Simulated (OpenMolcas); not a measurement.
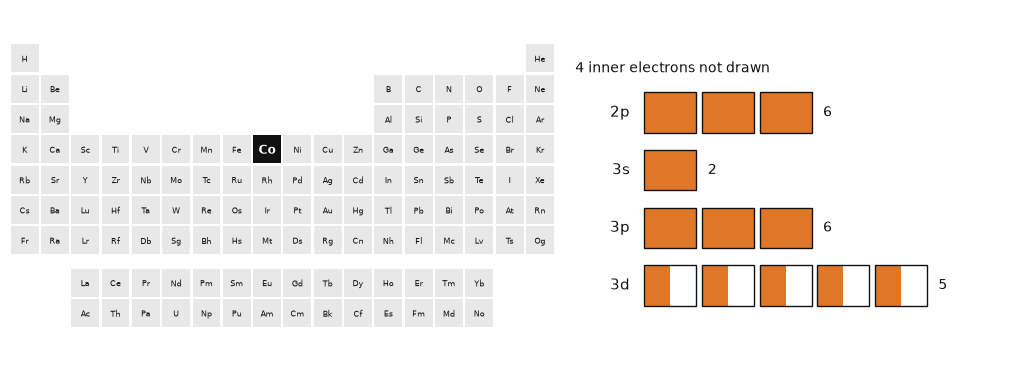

Left, the place of cobalt in the periodic table; right, the outer shells of the leading configuration of the lowest level: a box for each of the 2l + 1 orbitals, shaded by the share of the shell that is filled, with the electron count at the right.

Multiconfigurational calculation: Co⁴⁺ (part 1 of 2)

- system: Co⁴⁺, among 6 point charges of −1.5 e at 1.83 Å, trigonal prism (D3h), axial distortion 1.07, whose field is part of the energies.
- method: state-averaged CASSCF, active space 5 electrons in the shell 3d, basis ANO-RCC-VDZP, DKH2 scalar Hamiltonian, spin-orbit coupling by RASSI with atomic mean-field integrals (OpenMolcas)

### Input
```
&GATEWAY
Coord
1

Co 0.0 0.0 0.0
Basis=ANO-RCC-VDZP
Group=NoSym
NoMove
AngMom=0.0 0.0 0.0
AMFI
XField
6 Angstrom 0
1.452556 0.000000 1.113096 -1.500000
-0.726278 1.257950 1.113096 -1.500000
-0.726278 -1.257950 1.113096 -1.500000
1.452556 0.000000 -1.113096 -1.500000
-0.726278 1.257950 -1.113096 -1.500000
-0.726278 -1.257950 -1.113096 -1.500000
&SEWARD
&RASSCF
FileOrb=start.orb
Symmetry=1
Spin=6
nActEl=5 0 0
Inactive=9
Ras2=5
CIRoot=1 1 1
SDav=1
CIMx=300
Iter=120 100
PrWF=0.3
OrbListing=Nothing
MaxOrb=0
>>> COPY $Project.JobIph JOB001
&RASSCF
FileOrb=start.orb
Symmetry=1
Spin=4
nActEl=5 0 0
Inactive=9
Ras2=5
CIRoot=24 24 1
SDav=24
CIMx=300
Iter=120 100
PrWF=0.3
OrbListing=Nothing
MaxOrb=0
>>> COPY $Project.JobIph JOB002
&RASSCF
FileOrb=start.orb
Symmetry=1
Spin=2
nActEl=5 0 0
Inactive=9
Ras2=5
CIRoot=75 75 1
SDav=75
CIMx=300
Iter=120 100
PrWF=0.3
OrbListing=Nothing
MaxOrb=0
>>> COPY $Project.JobIph JOB003
&RASSI
NrOfJobIphs=3 1 24 75
1
1 2 3 4 5 6 7 8 9 10 11 12 13 14 15 16 17 18 19 20 21 22 23 24
1 2 3 4 5 6 7 8 9 10 11 12 13 14 15 16 17 18 19 20 21 22 23 24 25 26 27
28 29 30 31 32 33 34 35 36 37 38 39 40 41 42 43 44 45 46 47 48 49 50 51
52 53 54 55 56 57 58 59 60 61 62 63 64 65 66 67 68 69 70 71 72 73 74 75
IphNames
JOB001
JOB002
JOB003
EJob
SpinOrbit
DIPRint=1.0
SOCoupling=1000.0
Subsets=2
Property=9
'ANGMOM' 1 'ANGMOM' 2 'ANGMOM' 3 'MLTPL  1' 1 'MLTPL  1' 2 'MLTPL  1' 3
'AMFI' 1 'AMFI' 2 'AMFI' 3
SOProperty=3
'ANGMOM' 1 'ANGMOM' 2 'ANGMOM' 3
```

The file start.orb holds starting orbitals from an earlier step. A driver script formed the levels outside the program, from RASSI's spin-orbit matrix and the active-space energies, averaged over the components of each term or state.

Hardware: 1 thread of Arm Neoverse V1, 24 GiB of memory available, shared host.

Run as:
```bash
OMP_NUM_THREADS=1 MOLCAS_MEM=1689 MOLCAS_PROJECT=a pymolcas a.inp > a.log  # once for each step of the input, in one work folder
```

### Log (extracts)
```
--- SEWARD ---
Basis set label: CO.ANO-RCC...5S4P2D1F.

      Electronic valence basis set:
      ------------------
      Associated Effective Charge  27.000000 au
      Associated Actual Charge     27.000000 au
      Nuclear Model: Point charge

      Shell  nPrim  nBasis  Cartesian Spherical Contaminant
         s      21       5        X
         p      15       4        X
         d      10       2                 X
         f       6       1                 X
                  Relativistic Douglas-Kroll-Hess integrals:
                    - DKH order of Hamiltonian: 2
                    - DKH order of Properties : 0
                  Atomic mean-field integrals
--- RASSCF ---
Wave function specifications:
      -----------------------------

      Number of closed shell electrons          18
      Number of electrons in active shells       5
      Max number of holes in RAS1 space          0
      Max nr of electrons in RAS3 space          0
      Number of inactive orbitals                9
      Number of active orbitals                  5
      Number of secondary orbitals              20
      Spin quantum number                      2.5
      State symmetry                             1
Orbital specifications:
      -----------------------

      Symmetry species                           1
                                                 a
      Frozen orbitals                            0
      Inactive orbitals                          9
      Active orbitals                            5
      RAS1 orbitals                              0
      RAS2 orbitals                              5
      RAS3 orbitals                              0
      Secondary orbitals                        20
      Deleted orbitals                           0
      Number of basis functions                 34
      Number of CSFs                             1
      Number of root(s) required                 1
      Iter CI   SX   CI       RASSCF       Energy    max ROT     max BLB   max BLB  Level Ln srch  Step   QN
          iter iter root      energy       change     param      element    value   shift minimum  type update
 Nr of preliminary CI iterations:   1
      Total energies have been shifted. Add                -1000.00 au
        1   1    7    1  -397.68566759    0.00E+00   2.23E-01*   9  22 1 -7.24E-01*  0.00   0.00    SX    NO
        2   1    6    1  -398.41694476   -7.31E-01*  2.77E-02    8  21 1  3.24E-01*  0.05   0.00    SX    NO
        3   1    6    1  -398.44282739   -2.59E-02* -2.46E-02    9  22 1 -5.24E-02*  0.00   0.00    SX    NO
        4   1    6    1  -398.44592442   -3.10E-03* -1.17E-02    8  21 1  3.97E-02*  0.00   0.00    SX    NO
        5   1    6    1  -398.44670475   -7.80E-04*  4.11E-03    9  22 1 -1.97E-02*  0.00   0.65    QN   YES
        6   1    5    1  -398.44702537   -3.21E-04*  1.36E-04   10  23 1  3.32E-04*  0.00   1.03    QN   YES
        7   1    4    1  -398.44702559   -2.29E-07* -1.30E-04   12  16 1  7.09E-05   0.00   0.96    QN   YES
        8   1    4    1  -398.44702560   -2.84E-09   5.64E-05   12  16 1 -5.57E-05   0.00   0.57    QN   YES
      Convergence after  8 iterations
        9   1    4    1  -398.44702560   -4.03E-09   5.64E-05    8  10 1 -4.51E-06   0.00   0.57    QN   YES
      Natural orbitals and occupation numbers for root  1
      sym 1:   1.000000   1.000000   1.000000   1.000000   1.000000
::    RASSCF root number  1 Total energy:  -1398.44702560
--- RASSCF ---
Wave function specifications:
      -----------------------------

      Number of closed shell electrons          18
      Number of electrons in active shells       5
      Max number of holes in RAS1 space          0
      Max nr of electrons in RAS3 space          0
      Number of inactive orbitals                9
      Number of active orbitals                  5
      Number of secondary orbitals              20
      Spin quantum number                      1.5
      State symmetry                             1
Orbital specifications:
      -----------------------

      Symmetry species                           1
                                                 a
      Frozen orbitals                            0
      Inactive orbitals                          9
      Active orbitals                            5
      RAS1 orbitals                              0
      RAS2 orbitals                              5
      RAS3 orbitals                              0
      Secondary orbitals                        20
      Deleted orbitals                           0
      Number of basis functions                 34
      Number of CSFs                            24
      Number of root(s) required                24
      Iter CI   SX   CI       RASSCF       Energy    max ROT     max BLB   max BLB  Level Ln srch  Step   QN
          iter iter root      energy       change     param      element    value   shift minimum  type update
 Nr of preliminary CI iterations:   1
      Total energies have been shifted. Add                -1000.00 au
        1   1    6    0  -398.20177668    0.00E+00   1.43E-02   12  25 1 -2.53E-02*  0.00   0.00    SX    NO
        2   1    6    0  -398.20290580   -1.13E-03* -5.08E-03    9  22 1 -2.09E-02*  0.00   0.00    SX    NO
        3   1    6    0  -398.20308345   -1.78E-04*  2.97E-03    9  22 1  8.94E-03*  0.00   0.00    SX    NO
        4   1    5    0  -398.20313134   -4.79E-05* -1.55E-03    9  22 1 -4.98E-03*  0.00   0.00    SX    NO
        5   1    5    0  -398.20314494   -1.36E-05* -5.38E-04    9  22 1  2.63E-03*  0.00   0.65    QN   YES
        6   1    3    0  -398.20315028   -5.34E-06* -2.01E-06    8  20 1  4.10E-06   0.00   1.00    QN   YES
        7   1    3    0  -398.20315028   -1.73E-11  -1.24E-06   12  16 1 -7.57E-07   0.00   0.92    QN   YES
      Convergence after  7 iterations
        8   1    3    0  -398.20315028   -2.96E-12  -1.24E-06   12  16 1  3.56E-07   0.00   0.92    QN   YES
      Natural orbitals and occupation numbers for root  1
      sym 1:   1.049493   0.641255   0.950507   0.996225   1.362520
      Natural orbitals and occupation numbers for root  2
      sym 1:   1.049493   0.950507   1.362520   0.641255   0.996225
      Natural orbitals and occupation numbers for root  3
      sym 1:   1.070730   0.929270   1.070731   0.929269   1.000000
::    RASSCF root number  1 Total energy:  -1398.25582524
::    RASSCF root number  2 Total energy:  -1398.25582524
::    RASSCF root number  3 Total energy:  -1398.25498342
::    RASSCF root number  4 Total energy:  -1398.25497739
::    RASSCF root number  5 Total energy:  -1398.25489826
::    RASSCF root number  6 Total energy:  -1398.25489826
::    RASSCF root number  7 Total energy:  -1398.25436635
::    RASSCF root number  8 Total energy:  -1398.25428097
::    RASSCF root number  9 Total energy:  -1398.25428097
::    RASSCF root number 10 Total energy:  -1398.22483712
::    RASSCF root number 11 Total energy:  -1398.22368216
::    RASSCF root number 12 Total energy:  -1398.22368215
::    RASSCF root number 13 Total energy:  -1398.20855899
::    RASSCF root number 14 Total energy:  -1398.20781918
::    RASSCF root number 15 Total energy:  -1398.20781917
::    RASSCF root number 16 Total energy:  -1398.20753640
::    RASSCF root number 17 Total energy:  -1398.20753640
::    RASSCF root number 18 Total energy:  -1398.12560698
::    RASSCF root number 19 Total energy:  -1398.12560698
::    RASSCF root number 20 Total energy:  -1398.12379150
::    RASSCF root number 21 Total energy:  -1398.12378428
::    RASSCF root number 22 Total energy:  -1398.12372804
::    RASSCF root number 23 Total energy:  -1398.12364066
::    RASSCF root number 24 Total energy:  -1398.12364066
--- RASSCF ---
Wave function specifications:
      -----------------------------

      Number of closed shell electrons          18
      Number of electrons in active shells       5
      Max number of holes in RAS1 space          0
      Max nr of electrons in RAS3 space          0
      Number of inactive orbitals                9
      Number of active orbitals                  5
      Number of secondary orbitals              20
      Spin quantum number                      0.5
      State symmetry                             1
Orbital specifications:
      -----------------------

      Symmetry species                           1
                                                 a
      Frozen orbitals                            0
      Inactive orbitals                          9
      Active orbitals                            5
      RAS1 orbitals                              0
      RAS2 orbitals                              5
      RAS3 orbitals                              0
      Secondary orbitals                        20
      Deleted orbitals                           0
      Number of basis functions                 34
      Number of CSFs                            75
      Number of root(s) required                75
      Iter CI   SX   CI       RASSCF       Energy    max ROT     max BLB   max BLB  Level Ln srch  Step   QN
          iter iter root      energy       change     param      element    value   shift minimum  type update
 Nr of preliminary CI iterations:   1
      Total energies have been shifted. Add                -1000.00 au
        1   1    5    0  -398.05765563    0.00E+00  -8.37E-03   11  24 1 -1.52E-02*  0.00   0.00    SX    NO
        2   1    6    0  -398.05807124   -4.16E-04* -2.99E-03    9  22 1 -1.27E-02*  0.00   0.00    SX    NO
        3   1    5    0  -398.05813558   -6.43E-05* -1.74E-03    9  22 1  5.38E-03*  0.00   0.00    SX    NO
        4   1    5    0  -398.05815287   -1.73E-05* -9.06E-04    9  22 1 -3.00E-03*  0.00   0.00    SX    NO
        5   1    5    0  -398.05815775   -4.87E-06* -3.15E-04    9  22 1  1.58E-03*  0.00   0.65    QN   YES
        6   1    3    0  -398.05815965   -1.90E-06*  4.33E-07   11  24 1 -1.12E-06   0.00   1.00    QN   YES
        7   1    2    0  -398.05815965   -1.82E-12   1.59E-07    8  20 1 -1.10E-07   0.00   2.50    QN   YES
      Convergence after  7 iterations
        8   1    2    0  -398.05815965    1.82E-12   1.59E-07   12  16 1  4.87E-08   0.00   2.50    QN   YES
      Natural orbitals and occupation numbers for root  1
      sym 1:   0.798173   0.993687   1.172791   0.798191   1.237158
      Natural orbitals and occupation numbers for root  2
      sym 1:   1.172791   0.798191   0.993687   0.798173   1.237157
      Natural orbitals and occupation numbers for root  3
      sym 1:   0.862224   1.061447   1.061447   0.862224   1.152659
::    RASSCF root number  1 Total energy:  -1398.17416190
::    RASSCF root number  2 Total energy:  -1398.17416190
::    RASSCF root number  3 Total energy:  -1398.17390915
::    RASSCF root number  4 Total energy:  -1398.17389008
::    RASSCF root number  5 Total energy:  -1398.17353779
::    RASSCF root number  6 Total energy:  -1398.17353779
::    RASSCF root number  7 Total energy:  -1398.17328680
::    RASSCF root number  8 Total energy:  -1398.17328680
::    RASSCF root number  9 Total energy:  -1398.17296780
::    RASSCF root number 10 Total energy:  -1398.17296780
::    RASSCF root number 11 Total energy:  -1398.17273607
::    RASSCF root number 12 Total energy:  -1398.17255250
::    RASSCF root number 13 Total energy:  -1398.17255249
::    RASSCF root number 14 Total energy:  -1398.13919920
::    RASSCF root number 15 Total energy:  -1398.13919920
::    RASSCF root number 16 Total energy:  -1398.13857632
::    RASSCF root number 17 Total energy:  -1398.13857632
::    RASSCF root number 18 Total energy:  -1398.13502269
::    RASSCF root number 19 Total energy:  -1398.13061138
::    RASSCF root number 20 Total energy:  -1398.13057879
::    RASSCF root number 21 Total energy:  -1398.12992106
::    RASSCF root number 22 Total energy:  -1398.12788326
::    RASSCF root number 23 Total energy:  -1398.12788326
::    RASSCF root number 24 Total energy:  -1398.12697464
::    RASSCF root number 25 Total energy:  -1398.12697464
::    RASSCF root number 26 Total energy:  -1398.11115995
::    RASSCF root number 27 Total energy:  -1398.11114675
::    RASSCF root number 28 Total energy:  -1398.11058796
::    RASSCF root number 29 Total energy:  -1398.11058795
::    RASSCF root number 30 Total energy:  -1398.11046397
```

(Continued in part 2.) Outcome of the run: converged.

Run time: the OpenMolcas run behind this took 25 s of wall time on one thread of Arm Neoverse V1. The machine was shared, so the time is rough.
